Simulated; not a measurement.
# CCSD(T)/cc-pVDZ run of C3H6 (propene)

What is the vertical singlet–triplet gap of C3H6 (propene) at CCSD(T)/cc-pVDZ? 

The results are computed with an electronic-structure code.

30 further runs of the same task are left out: 30 set aside as unsound or not needed.

**What is known from experiment.**

These values are infrared band positions of propene formed by reaction, either in the gas phase or isolated in solid argon.

In the gas phase, propene produced from 2-propanol over heated alumina absorbs at 3092, 1652 and 920 cm⁻¹, alongside acetone [3]. The first two fit the antisymmetric =CH₂ stretch and the C=C stretch, and are the clearest to compare. The 920 cm⁻¹ band is less selective, because the =CH₂ wag and a skeletal mode with C–C stretching character lie close together there.

In argon at 4 K, propene from the pyrolysis of 2-cyclopentenone shows bands at 998 and 1044 cm⁻¹, identified by their match with literature spectra [2]. They probably correspond to the vinyl C–H out-of-plane bend and a methyl rock.

A band at 1027 cm⁻¹, seen in argon at 3.5 K after 254 nm irradiation, was assigned to a CC wagging mode of propene [1]. This is unusual, since the vinyl wagging modes normally lie near 990 and 910 cm⁻¹, and the assignment is doubtful as a benchmark.

Harmonic calculations should lie above the observed fundamentals through anharmonicity, by roughly 4–5% for the C–H stretch and 2% for the C=C stretch.

Sources

[1] "The enol of isobutyric acid" (2024, doi:10.1039/d4cc01140f)
[2] "Thermal Decomposition of 2-Cyclopentenone" (2024, doi:10.1021/acs.jpca.4c05532)
[3] "Na-Influenced Bulk and Surface Properties of the So-Called Iota(ι)-Alumina: Spectroscopy and Microscopy Studies" (2021, doi:10.3389/fchem.2021.633877)

This is context; the session makes no direct comparison.

## 1. The structure to begin with

C3H6: 9 atoms, total charge 0, spin state singlet. SMILES: `C=CC`. Geometry: relaxed at PBE0-D4/def2-TZVP.

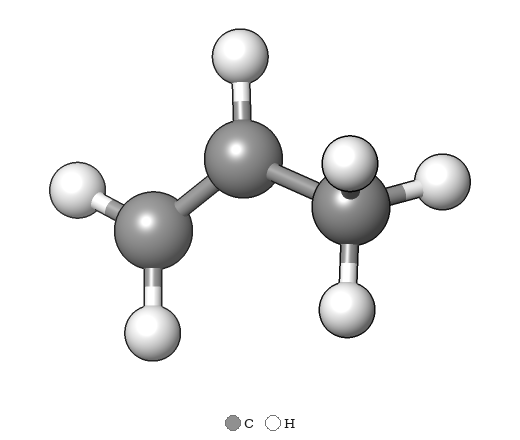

The structure, seen from a chosen angle (carbon grey, hydrogen white).

## 2. The energy at CCSD(T)/cc-pVDZ

The input, molecule.yaml:

```yaml
crystal:
  periodic: [false, false, false]
  atoms:
    - {symbol: C, position_ang: [-1.129400, 0.554100, -0.580200]}
    - {symbol: C, position_ang: [0.157600, 0.266300, -0.447400]}
    - {symbol: C, position_ang: [0.744900, -0.543600, 0.656400]}
    - {symbol: H, position_ang: [-1.864800, 0.202700, 0.137400]}
    - {symbol: H, position_ang: [-1.495500, 1.149800, -1.408200]}
    - {symbol: H, position_ang: [0.857000, 0.641500, -1.192300]}
    - {symbol: H, position_ang: [1.261600, -1.425300, 0.264300]}
    - {symbol: H, position_ang: [1.490400, 0.033400, 1.212800]}
    - {symbol: H, position_ang: [-0.021900, -0.879100, 1.357300]}
basis:
  gaussian:
    orbitals: cc-pVDZ
accuracy: high
scf:
  omitted_lower_state_checks: [cluster_reference, increment]
correlation:
  method: ccsd_t
  frozen_orbitals: {C: 1, H: 0}
```

The run is started by

```
dft run molecule.yaml --threads 1 --pin off --max-ram 3480MiB --events-out events.jsonl --progress --plain --runs-dir runs
```

Output, shortened:

```text
Warning: RAYON_NUM_THREADS=1 ignored (pool sized by the plan → 1); use --threads N
Functional definition: HF
  name "HF"
[...]
1734 factors; integrals over basis functions are off by at most 3.1e-9 eV
[...]
mean field -3185.97296430 eV, -117.0823469081 hartree, gradient 2.6e-8 eV, S^2 0.000000; 0 other end points of the search recorded, 0 dependent functions left out
3 core orbitals not correlated: weight in the atoms' cores, before any rotation towards them, 1.000 or more for the frozen orbitals, at most 0.000 for the correlated occupied ones
reference -3185.97296430 eV, -117.0823469081 hartree; 9, 9 occupied and 60, 60 virtual orbitals, 1734 factors
second order -11.34557255 eV of doubles, -0.00000000 eV of singles
cycle   1  -12.08972452 eV  change   -7.4e-1 eV  update   7.1e-2
[...]
cycle  21  -12.49743580 eV  change    1.6e-9 eV  update  3.9e-10
perturbative correction -0.39605334 eV, -0.0145546919 hartree
Total energy: -3198.86645345 eV, -117.5561738946 hartree
Checks for a lower state left out: cluster_reference, increment
```

It took 8.1 s on 1 thread of Arm Neoverse V2, shared host; peak memory 0.38 GiB.

## 3. The triplet at the same level

Edit molecule.yaml of step 2 so:

```diff
@@ -13,9 +13,6 @@
 basis:
-  gaussian:
-    orbitals: cc-pVDZ
+  gaussian: {orbitals: cc-pVDZ}
+correlation: {method: ccsd_t, frozen_orbitals: {C: 1, H: 0}}
+scf: {omitted_lower_state_checks: [cluster_reference, increment]}
+magnetization: {spin_polarized: true, initial_magnetization: 2}
 accuracy: high
-scf:
-  omitted_lower_state_checks: [cluster_reference, increment]
-correlation:
-  method: ccsd_t
-  frozen_orbitals: {C: 1, H: 0}
```

The run is started by

```
dft run molecule.yaml --threads 1 --pin off --max-ram 3480MiB --events-out events.jsonl --progress --plain --runs-dir runs
```

Output, shortened:

```text
Warning: RAYON_NUM_THREADS=1 ignored (pool sized by the plan → 1); use --threads N
[... 2 set-up lines as earlier in the session ...]
[...]
1734 factors; integrals over basis functions are off by at most 3.1e-9 eV
[...]
mean field -3182.41310512 eV, -116.9515244961 hartree, gradient 1.8e-8 eV, S^2 2.020705; 0 other end points of the search recorded, 0 dependent functions left out
3 core orbitals not correlated: weight in the atoms' cores, before any rotation towards them, 1.000 or more for the frozen orbitals, at most 0.000 for the correlated occupied ones
reference -3182.41310512 eV, -116.9515244961 hartree; 10, 8 occupied and 59, 61 virtual orbitals, 1734 factors
second order -10.12576433 eV of doubles, -0.00000000 eV of singles
cycle   1  -11.09991081 eV  change   -9.7e-1 eV  update   6.5e-2
[...]
cycle  23  -11.47868349 eV  change    1.3e-9 eV  update   1.3e-9
perturbative correction -0.28285618 eV, -0.0103947727 hartree
Total energy: -3194.17464479 eV, -117.3837531066 hartree
Checks for a lower state left out: cluster_reference, increment
```

Wall time 27 s (1 thread of Arm Neoverse V2, shared host); peak memory 0.65 GiB.

## 4. Outcome

At CCSD(T)/cc-pVDZ, 3 core orbitals frozen:

| quantity | value |
| --- | --- |
| singlet: total energy | -117.55617 Eh |
| singlet: correlation energy (3 core orbitals frozen) | -473.8 mEh |
| singlet: (T) correction | -14.55 mEh |
| singlet: T1 diagnostic | 0.009 |
| triplet: total energy | -117.38375 Eh |
| triplet: correlation energy (3 core orbitals frozen) | -432.2 mEh |
| triplet: (T) correction | -10.39 mEh |
| triplet: ⟨S²⟩ of the reference determinant | 2.021 |
| triplet: T1 diagnostic | 0.010 |
| vertical energy of the triplet above the singlet | 4.692 eV |

In words: At this shape the triplet lies 4.69 eV (453 kJ/mol) above the singlet. The triples (singlet) make up 3.1 % of the correlation energy. The triples (triplet) make up 2.4 % of the correlation energy.
